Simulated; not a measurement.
# Band gap of WSe2 (layers cut from the bulk crystal) from density functionals to GW

Aim: the gap of WSe2 (layers cut from the bulk crystal) at several levels of theory on one structure, with the time that each takes.

Main program and level: unnamed code; density functionals, hybrids and G0W0, plane waves, PAW.

### Step 1. Starting point

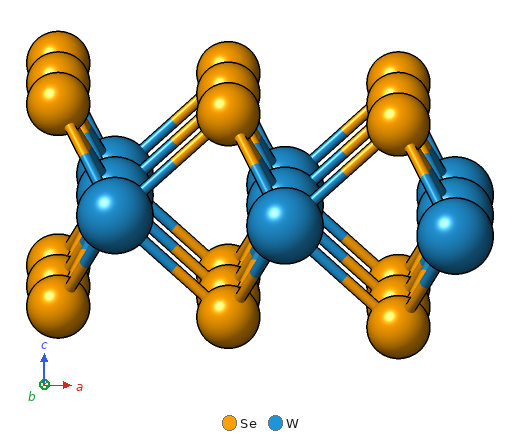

The cell as given, nearly edge on (selenium orange, tungsten blue). 3×3×1 cells are drawn.

The cell holds 3 atoms: 2 Se and 1 W. Its edges and angles: a = 3.240 Å, b = 3.240 Å, c = 29.900 Å, α = 90.0°, β = 90.0°, γ = 120.0°. It derives from WSe2. Vacuum lies along c.

The structure was relaxed with PBEsol-D3(BJ). At the settings of the band run the largest force is still 0.07 eV/Å. The runs that relaxed it are not among those shown. Spin-orbit coupling is left out unless a step names it. The Coulomb interaction is cut off across the vacuum.

### Step 2. PBEsol on the 6×6×1 mesh

The cheap functional maps the bands first; the places of the edges decide which points the dearer methods must see.

This step: DFT, PBEsol, plane waves, PAW; PAW set soft_1.

input.yaml

```yaml
crystal:
  lattice:
    - [3.2404767544, 0.0, 0.0]
    - [-1.6202383772, 2.8063351897, 0.0]
    - [0.0, 0.0, 29.9]
  atoms:
    - { symbol: Se, position: [0.3333333333, 0.6666666667, 0.4437964158] }
    - { symbol: W, position: [0.6666666667, 0.3333333333, 0.5] }
    - { symbol: Se, position: [0.3333333333, 0.6666666667, 0.5562035842] }
  periodic: [true, true, false]
kpoints:
  mp_grid: { grid: [6, 6, 1] }
  band_path:
    path:
      - [0, 0, 0]
      - [0.5, 0, 0]
      - [0.3333333333333, 0.3333333333333, 0]
      - [0, 0, 0]
    npoints: 10
hamiltonian:
  xc: pbesol
  pseudopotentials: { kind: paw, paw: { folder: soft_1 }, xc_functional: pbe }
scf:
  occupations: { method: fermi_dirac, width: 0.02 }
  n_extra_bands: 5
output:
  eigenvalues: true
  forces: true
  stress: true
  write_density: true
  write_potential: true
  elf: true
  volumetric_format: npy
```

On the command line:

```bash
dft run input.yaml --threads 2 --pin off --max-ram 92160MiB --backend cuda --events-out ev --progress --plain --runs-dir out --devices 1 --max-vram 13GiB
```

Numbers of over 12 decimals in the logs are rounded to 6 here.

Log:

```text
scf.n_extra_bands = 5 over 23 filled bands (N_el = 46.0): the run solves 28 bands
GPUs: using 1 of 1 available (devices: 1).
Engine: dft, x86_64-unknown-linux-gnu
Pseudopotentials: kind: paw
Pseudopotential: Se, paw, valence charge 16, recommended cutoff 420 eV (normal), soft_1/Se.paw
Pseudopotential: W, paw, valence charge 14, recommended cutoff 420 eV (normal), soft_1/W.paw
Functional definition: PBEsol
  exchange = pbesol_x
  correlation = pbesol_c
device memory: the entry about to start is reckoned to put 2.8 GiB on a device that reports 37.4 GiB free (of which the cap on the GPU budget leaves the run 13.0 GiB)
GPU FFT provider: cuFFT
GPU libraries: cuBLAS 13.8.2, cuFFT 12.4.0, cuSOLVER 12.3.4
Crystal: 3 atoms, lattice volume = 271.907 Å³
Basis set: ecut = 420 eV, 5415 PW (Γ), exchange–correlation on 48×48×400 points (8 copies of the dense FFT grid, shifted against one another)
Bands: 28, of which v1, the nominal top of the filled ones, is band 23 counted from 1 (22 counted from 0)
Symmetry: 12 space group operations
Space group: P-6m2 (ITA 187), of the structure as read, at distance tolerance 6.5e-5 Å
k-points: 7 of 36 (time reversal used)
Non-local potential: Se, projectors of the file, l = 0: 2, l = 1: 2, l = 2: 3, l = 3: 1
Non-local potential: W, projectors of the file, l = 0: 3, l = 1: 2, l = 2: 2, l = 3: 1
PAW form: soft (Blöchl's): semilocal exchange-correlation on the pseudo side does not see the compensation charge
PAW frozen core: Se, regenerated for the run's functional, and the local potential with it (the file was generated under x = pbe(κ = 0.804, μ = 0.219515), c = pbe(β = 0.066725))
PAW frozen core: W, regenerated for the run's functional, and the local potential with it (the file was generated under x = pbe(κ = 0.804, μ = 0.219515), c = pbe(β = 0.066725))
PAW one-centre angular grid: Se, 590 points (default); XC on 64 Gauss nodes
PAW one-centre angular grid: W, 590 points (default); XC on 64 Gauss nodes
Initial density: superposition of atomic densities (neutral atoms: chi_scale 0, normalization atom)
Initial wavefunctions: pseudopotential atomic-orbital guess
GPU buffer pool allocated for 115200 grid points (all kernels)
GPU transforms: local potential and band sums: pruned to the plane-wave sphere, on 24×24×200
Functional: x = pbesol(κ = 0.804, μ = 0.123457), c = pbesol(β = 0.046)
iter 1 solved again at ethr=2.98e-3 eV; its pass at ethr=3.10e-3 eV (dr2=1.37e0 eV) is discarded
SCF iter   1: F=—  HF=-21108.131102 eV  |F-HF|=—  |Δ(HF+E_count)|=         —  Δρ=1.60e-2  dr2=1.35e0  ethr=2.98e-3  ⟨swp⟩=1.7  Hψ=1717  notcnv=0
preconditioner: auto → Resta (q_TF=auto, 2.029 Å⁻¹)  ε∞=2.1  [insulator: Δε(μ)=1.711 eV  Ē_g=9.213 eV  σ=0.020 eV  W_gap=1.00  n_scr=18 (ndim 8)  ℏωp=9.6 eV  f_vac=0.757  D(μ)=0.00/eV (n_scr^D=0)  ε∞_Penn≈2.1  vacuum switching on, ρ_ref=6.2e-3 e/Å³]
SCF iter   2: F=—  HF=-21107.814931 eV  |F-HF|=—  |Δ(HF+E_count)|=   3.16e-1  Δρ=9.62e-3  dr2=3.12e-1  ethr=2.94e-3  ⟨swp⟩=3.4  Hψ=456  notcnv=0  defer=3
SCF iter   3: F=—  HF=-21107.792559 eV  |F-HF|=—  |Δ(HF+E_count)|=   2.24e-2  Δρ=5.70e-3  dr2=3.02e-1  ethr=6.78e-4  ⟨swp⟩=4.0  Hψ=419  notcnv=0  defer=7
SCF iter   4: F=—  HF=-21107.746747 eV  |F-HF|=—  |Δ(HF+E_count)|=   4.58e-2  Δρ=1.71e-3  dr2=5.42e-3  ethr=6.56e-4  ⟨swp⟩=2.4  Hψ=287  notcnv=0  defer=7
SCF iter   5: F=—  HF=-21107.747936 eV  |F-HF|=—  |Δ(HF+E_count)|=   1.19e-3  Δρ=3.71e-4  dr2=5.44e-4  ethr=1.18e-5  ⟨swp⟩=3.1  Hψ=444  notcnv=0  defer=7
SCF iter   6: F=—  HF=-21107.747927 eV  |F-HF|=—  |Δ(HF+E_count)|=   9.81e-6  Δρ=1.22e-4  dr2=7.98e-5  ethr=1.18e-6  ⟨swp⟩=3.1  Hψ=423  notcnv=0  defer=7
SCF iter   7: F=—  HF=-21107.748081 eV  |F-HF|=—  |Δ(HF+E_count)|=   1.54e-4  Δρ=4.33e-5  dr2=1.31e-5  ethr=1.74e-7  ⟨swp⟩=3.0  Hψ=381  notcnv=0  defer=7
SCF iter   8: F=—  HF=-21107.748081 eV  |F-HF|=—  |Δ(HF+E_count)|=   4.53e-8  Δρ=1.71e-5  dr2=1.73e-6  ethr=2.86e-8  ⟨swp⟩=2.6  Hψ=272  notcnv=0  defer=7
SCF iter   9: F=-21107.748081 eV  HF=-21107.748081 eV  |F-HF|=3.71e-8  |Δ(HF+E_count)|=   6.71e-8  Δρ=2.04e-6  dr2=1.11e-8  ethr=2.17e-10  ⟨swp⟩=24.7  Hψ=2425  notcnv=0
SCF 1 converged in 9 iterations: F = -21107.748081 eV  dr2 = 1.11e-8
[...]
device memory: the entry about to start is reckoned to put 2.4 GiB on a device that reports 37.7 GiB free (of which the cap on the GPU budget leaves the run 13.0 GiB)
NSCF: frozen V_eff on 31 k-points, pencils in batches of 32, up to order 124
WARN: The input density's exchange-correlation potential varies sharply where the density is thin. Do not read a vacuum level from v_tot or v_xc, or from such a field of the output density. On a cell that repeats whose density bears no net charge and no dipole along the vacuum's axis use v_es (v_loc + v_h of the components); under efield.dipole_correction with no amplitude use v_es + v_field, which holds any external [...]
SCF converged after 9 iterations
Free energy (F): -21107.748081 eV
Harris-Foulkes:  -21107.748081 eV  (|F-HF|=3.71e-8)
Internal energy: -21107.748081 eV  (E = F + TS)
E sigma→0 (E₀):  -21107.748081 eV
Fermi energy:    -4.291881 eV
--- Per-component energies (eV) ---
  E_band       = -1658.343492
  E_kinetic    = 646.483630
  E_local      = -127071.489728  (includes V_loc(G=0)·N_el)
  E_nonlocal   = -727.984883
  E_hartree    = 63225.242643
  E_xc         = -436.337362
  E_vxc        = -413.483709  (∫ρ·V_xc dr)
  E_paw        = -12623.632733  (= ΣΔE_a)
  E_vpaw       = -542.334028  (= ΣTr[D̂ρ^β])
  E_aug_tail   = -0.000590  (compensation charges beyond the density's cutoff)
  E_ewald      = 55877.732181
  E_core_change = 2.238761  (= ΣΔE_core)
  E_smearing   = -0.000000  (= −TS)
  E_closure    = -0.000000  (closes the sum)
  Σ components = -21107.748081   (vs F -21107.748081, Δ=0.00e0)
--- Forces (eV/Å), atoms counted from 1 ---
  atom   1  Se    -0.00000000     0.00000000    -0.06764871
  atom   2  W      0.00000000    -0.00000000     0.00000000
  atom   3  Se    -0.00000000     0.00000000     0.06764871
  max |Σ_I F_I| component: 1.09e-16 eV/Å
--- 2D stress c σ (N/m, compression-positive) ---
        1.592210       0.000000       0.000000
       -0.000000       1.592210       0.000000
        0.000000       0.000000       0.000000
  P = ½ c Tr σ = 1.5922 N/m
--- Band table (eV; the first three rows and the last of 7) ---
  k-point 0: bands = [... 19 lower, -7.3971, -6.2092, -6.2092, -5.6264, -1.9589 (-1.9589°), -1.9589 (-1.9589°), -1.7866, -1.7866, ... 1 higher]
  k-point 1: bands = [... 19 lower, -6.9818, -6.8400, -6.4241, -5.7788, -2.9773, -2.4422, -2.2638, -1.3539, ... 1 higher]
  k-point 2: bands = [... 19 lower, -7.7371, -7.1636, -6.4394, -6.1806, -2.9492, -2.6482, -1.7654, -0.6894, ... 1 higher]
  k-point 6: bands = [... 19 lower, -8.8725, -8.5351, -7.5538, -5.1048, -3.2917, -2.3554, -1.4219, 0.1559, ... 1 higher]
  ° read free of the cell's end (the report's vacuum.weakly_bound_levels)
```

The job ended after 6 s (1 × NVIDIA H100 80GB HBM3 (shared by 6 runs) with 2 threads of AMD EPYC 7R13 (Zen 3), shared host; peak memory 1 GiB).

Numbers from this step:

```
filled bands                    : 23
gap                             : 1.648 eV
valence top at                  : K
conduction bottom at            : k = (0.167, 0.167, 0.000)
least direct gap                : 1.813 eV
cell height                     : 29.9 Å
thickness between outer atoms   : 3.361 Å
ionisation potential (top face) : 5.105 eV
electron affinity (top face)    : 3.457 eV
```

The gap is indirect, with the least direct gap 0.17 eV higher.

### Step 3. PBEsol+SOC on the 6×6×1 mesh

The many-body steps leave out spin-orbit coupling, so its effect is taken from a two-component run, with twice the bands.

This step: DFT, PBEsol with spin-orbit coupling, plane waves, PAW; PAW set soft_1.

input.yaml

```yaml
crystal:
  lattice:
    - [3.2404767544, 0.0, 0.0]
    - [-1.6202383772, 2.8063351897, 0.0]
    - [0.0, 0.0, 29.9]
  atoms:
    - { symbol: Se, position: [0.3333333333, 0.6666666667, 0.4437964158] }
    - { symbol: W, position: [0.6666666667, 0.3333333333, 0.5] }
    - { symbol: Se, position: [0.3333333333, 0.6666666667, 0.5562035842] }
  periodic: [true, true, false]
kpoints:
  mp_grid: { grid: [6, 6, 1] }
  band_path:
    path:
      - [0.0, 0.0, 0.0]
      - [0.5, 0.0, 0.0]
      - [0.3333333333, 0.3333333333, 0.0]
      - [0.1666666667, 0.1666666667, 0.0]
    npoints: 1
hamiltonian:
  xc: pbesol
  pseudopotentials: { kind: paw_fr, paw: { folder: soft_1 }, xc_functional: pbe }
scf:
  occupations: { method: fixed }
  n_extra_bands: 10
magnetization:
  noncollinear: true
  spin_orbit: true
output:
  eigenvalues: true
  forces: true
  stress: true
```

Log:

```text
[...]
GPUs: using 1 of 1 available (devices: 1).
[...]
non-collinear run that drives no moment, with spin-orbit: no starting moment large enough to seed its density (crystal.atoms[].spin), no starting occupations that ask for one, no magnetisation constraint and no magnetic field, so the semilocal B_xc is pinned to zero
[...]
GPU FFT provider: cuFFT
GPU libraries: cuBLAS 13.8.2, cuFFT 12.4.0, cuSOLVER 12.3.4
Crystal: 3 atoms, lattice volume = 271.907 Å³
Basis set: ecut = 420 eV, 5415 PW (Γ), exchange–correlation on 48×48×400 points (8 copies of the dense FFT grid, shifted against one another)
Bands: 56, of which v1, the nominal top of the filled ones, is band 46 counted from 1 (45 counted from 0)
Symmetry: 12 space group operations + 12 with time reversal
[...]
k-points: 7 of 36 (time reversal used)
[...]
atom   1  Se    -0.00000000     0.00000000    -0.07817884
  atom   2  W      0.00000000    -0.00000000     0.00000000
  atom   3  Se    -0.00000000     0.00000000     0.07817884
  max |Σ_I F_I| component: 1.10e-16 eV/Å
--- 2D stress c σ (N/m, compression-positive) ---
        1.575893       0.000000       0.000000
        0.000000       1.575893       0.000000
        0.000000       0.000000       0.000000
  P = ½ c Tr σ = 1.5759 N/m
--- Band table (eV; the first three rows and the last of 7) ---
  k-point 0: bands = [... 42 lower, -6.0205, -6.0205, -5.5174, -5.5174, -2.1318, -2.1318, -1.8602 (-1.8602°), -1.8602 (-1.8602°), ... 6 higher]
  k-point 1: bands = [... 42 lower, -6.4004, -6.4004, -5.7181, -5.7181, -2.9788, -2.9788, -2.4270, -2.4270, ... 6 higher]
  k-point 2: bands = [... 42 lower, -6.4839, -6.4839, -6.0899, -6.0899, -2.9950, -2.9950, -2.6020, -2.6020, ... 6 higher]
  k-point 6: bands = [... 42 lower, -7.6023, -7.5248, -5.3100, -4.8681, -3.3487, -3.2925, -2.3170, -2.3140, ... 6 higher]
  ° read free of the cell's end (the report's vacuum.weakly_bound_levels)
[key lines of the parts left out:]
SCF converged after 9 iterations
Magnetization: |M| = 0.0000 μB,  M = (+0.0000, +0.0000, +0.0000) μB
Free energy (F): -21132.193022 eV
Fermi energy:    -4.868096 eV
```

It took 7.6 s on 1 × NVIDIA H100 80GB HBM3 (shared by 6 runs) with 2 threads; peak memory 1.1 GiB.

Numbers from this step:

| Quantity | Value |
| --- | --- |
| gap | 1.326 eV |
| valence top at | K |
| conduction bottom at | k = (0.167, 0.167, 0.000) |
| least direct gap | 1.519 eV |
| cell height | 29.9 Å |
| thickness between outer atoms | 3.361 Å |
| ionisation potential (top face) | 4.868 eV |
| electron affinity (top face) | 3.542 eV |

The gap stands −0.32 eV against PBEsol.

### Step 4. HSE06 on the 6×6×1 mesh

The screened hybrid is the usual rung above semilocal functionals: a quarter of exact exchange, cut off beyond a few ångström.

This step: DFT, HSE06, plane waves, PAW; PAW set soft_1.

input.yaml, the sections that differ from step 3:

```yaml
hamiltonian:
  xc: hse06
  pseudopotentials: { kind: paw, paw: { folder: soft_1 } }
scf:
  occupations: { method: fixed }
  n_extra_bands: 5
output:
  eigenvalues: true
# crystal, kpoints: as in step 3
# magnetization: removed
```

Log:

```text
[...]
GPUs: using 1 of 1 available (devices: 1).
[...]
davidson cushion auto → on  (no smearing: the cushion is to keep the highest requested band from converging to the state above it; pin scf.eigensolver.cushion to override)
[...]
GPU FFT provider: cuFFT
GPU libraries: cuBLAS 13.8.2, cuFFT 12.4.0, cuSOLVER 12.3.4
Crystal: 3 atoms, lattice volume = 271.907 Å³
Basis set: ecut = 420 eV, 5415 PW (Γ)
[...]
k-point 0: bands = [... 19 lower, -8.0794, -6.6887, -6.6887, -6.0045, -1.6059, -1.6059, -1.4434, -1.4434, ... 1 higher]
  k-point 1: bands = [... 19 lower, -7.6164, -7.3971, -7.0016, -6.1965, -2.7054, -2.0767, -1.9704, -0.9267, ... 1 higher]
  k-point 2: bands = [... 19 lower, -8.4156, -7.8243, -6.9434, -6.7365, -2.6728, -2.3608, -1.3444, -0.1809, ... 1 higher]
  k-point 6: bands = [... 19 lower, -9.7197, -9.3177, -8.2716, -5.4226, -3.1002, -1.9772, -0.9926, 0.7993, ... 1 higher]
  the weakly bound empty levels are not read free of the cell's end (exact_exchange)
[key lines of the parts left out:]
Free energy (F): -21329.657641 eV
Fermi energy:    -5.422564 eV
```

Run time: 22 s. Hardware: 1 × NVIDIA H100 80GB HBM3 (shared by 6 runs) with 2 threads; peak memory 1.4 GiB; 22 s of CPU time.

Numbers from this step:

```
gap                             : 2.187 eV
valence top at                  : K
conduction bottom at            : k = (0.167, 0.167, 0.000)
least direct gap                : 2.322 eV
ionisation potential (top face) : 5.423 eV
electron affinity (top face)    : 3.236 eV
```

The gap stands +0.54 eV against PBEsol.

### Step 5. G0W0@PBEsol, 6×6×1 mesh, 361 empty bands, screening to 70 eV, PAW set soft_1 files

Now the one-shot GW correction: screening in the RPA, then the self-energy of the levels asked for. This step takes PAW set soft_1 files.

This step: G0W0 on PBEsol, plane waves, PAW; PAW set soft_1.

input.yaml

```yaml
crystal:
  lattice:
    - [3.2404767544, 0.0, 0.0]
    - [-1.6202383772, 2.8063351897, 0.0]
    - [0.0, 0.0, 29.9]
  atoms:
    - { symbol: Se, position: [0.3333333333, 0.6666666667, 0.4437964158] }
    - { symbol: W, position: [0.6666666667, 0.3333333333, 0.5] }
    - { symbol: Se, position: [0.3333333333, 0.6666666667, 0.5562035842] }
  periodic: [true, true, false]
kpoints:
  mp_grid: { grid: [6, 6, 1] }
hamiltonian:
  xc: pbesol
  pseudopotentials: { kind: paw, paw: { folder: soft_1 }, xc_functional: pbe }
scf:
  occupations: { method: fixed }
  convergence: { dr2_threshold: 1.0e-10 }
gw:
  n_empty_bands: 361
  ecut_chi: 70.0
  qp_bands: [v2, c2]
  qp_kpoints: band_edges
  screening: { model: contour_deformation }
```

Log:

```text
GPUs: using 1 of 1 available (devices: 1).
[...]
GPU FFT provider: cuFFT
GPU libraries: cuBLAS 13.8.2, cuFFT 12.4.0, cuSOLVER 12.3.4
Crystal: 3 atoms, lattice volume = 271.907 Å³
Basis set: ecut = 420 eV, 5415 PW (Γ)
Bands: 28, of which v1, the nominal top of the filled ones, is band 23 counted from 1 (22 counted from 0)
[... 1 set-up line as in the run before ...]
[...]
k-points: 7 of 36 (time reversal used)
[...]
1    25     -2.4419   -13.6835    -3.8514   -18.2593  0.7462    -1.7014    -1.7174  root
[...]
6    22     -7.5534   -19.5211     2.4514   -16.7542  0.7110    -7.8729    -7.8689  root
     6    23     -5.1044   -18.4766     0.5118   -17.9051  0.7367    -5.1642    -5.1641  root
     6    24     -3.2913   -15.5878    -3.6661   -19.9656  0.7331    -2.5654    -2.5796  root
     6    25     -2.3551   -12.5017    -3.9384   -17.0946  0.7428    -1.6872    -1.7007  root
[key lines of the parts left out:]
SCF converged after 11 iterations
Free energy (F): -21107.748075 eV
Fermi energy:    -5.104427 eV
```

It took 20 s on 1 × NVIDIA H100 80GB HBM3 (shared by 6 runs) with 2 threads; peak memory 1.6 GiB; 20 s of CPU time.

This step gave:

| Item | Value |
| --- | --- |
| bands summed | 384 |
| plane waves in the screening matrix | 353 |
| G0W0 gap on the mesh | 2.283 eV |
| k of the valence top | 0.3333, 0.3333, 0 |
| k of the conduction bottom | 0.1667, 0.1667, 0 |
| starting gap on the mesh | 1.648 eV |
| least direct G0W0 gap on the computed points | 2.585 eV |

The gap on the mesh goes from 1.65 eV to 2.28 eV, a correction of +0.64 eV. Between the two edge states, bare exchange in place of the xc potential would open the gap by 4.52 eV, and correlation takes back 3.89 eV.

### Step 6. Gap and cost by level

Times are wall times on 1 × NVIDIA H100 80GB HBM3 (shared by 6 runs) with 2 threads of AMD EPYC 7R13 (Zen 3), shared host, good to a factor of about two. G0W0 rows are gaps on the mesh, lowered by the amount that the mesh misses the start's edges, a rough step that assumes the same correction there, and left as they are where G0W0 moved an edge. Each GW time includes its own self-consistent start, and the row with a band path holds that path's cost.

```csv
level,mesh,"empty bands, cutoff",gap (eV),least direct gap (eV),time
PBEsol,6×6×1,-,1.65,1.81,6 s
PBEsol+SOC,6×6×1,-,1.33,1.52,7.6 s
HSE06,6×6×1,-,2.19,2.32,22 s
G0W0@PBEsol,6×6×1,"361, 70 eV",2.28,-,20 s
```

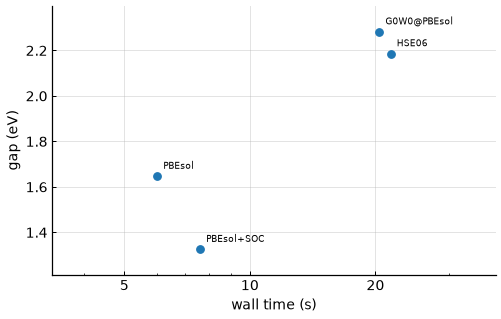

Gap against wall time for each level.

### Step 7. Outcome

```yaml
pbesol: 1.65 eV
pbesol_soc: 1.33 eV
hse06: 2.19 eV
g0w0_pbesol: 2.28 eV (384 bands)
how_g0w0_is_read: gap on the mesh, lowered by the amount that the mesh misses the start's edges, a rough step that assumes the same correction there
known_limits: not at the basis limit; coarse mesh for a sheet; no spin-orbit coupling
```

**Reading.** The lowest rung within 0.25 eV of G0W0@PBEsol is HSE06 (2.19 eV). Of the functionals, HSE06 lies nearest G0W0@PBEsol (−0.10 eV). Spin-orbit coupling changes the PBEsol gap by −0.32 eV; only rows marked SOC hold it. Bands and cutoff are finite, so the gap is not at the basis limit. The miss can reach some tenths of an eV and take either sign; the mesh is an error of its own. The mesh in the plane is coarse for a sheet; gap and any exciton binding can still move on denser ones.

[Paths, hosts, dates, memory and timing lines, banners, echoed tables and standing remarks are left out of the program output.]

[Logs are printed without paths, hosts, clocks, repeated set-up lines and the standing remarks that a program may print on its own settings, such as how far it seeks lower states.]

[Runs of the session that timed out or met a known fault of the program may be left out.]

[Cells called generated may have been cut or substituted from an entry of the Crystallography Open Database or the Materials Project.]

[Hosts, paths, dates, database ids (printed as entryN), source tags and the programs' standing remarks are cut or masked in the printed files.]
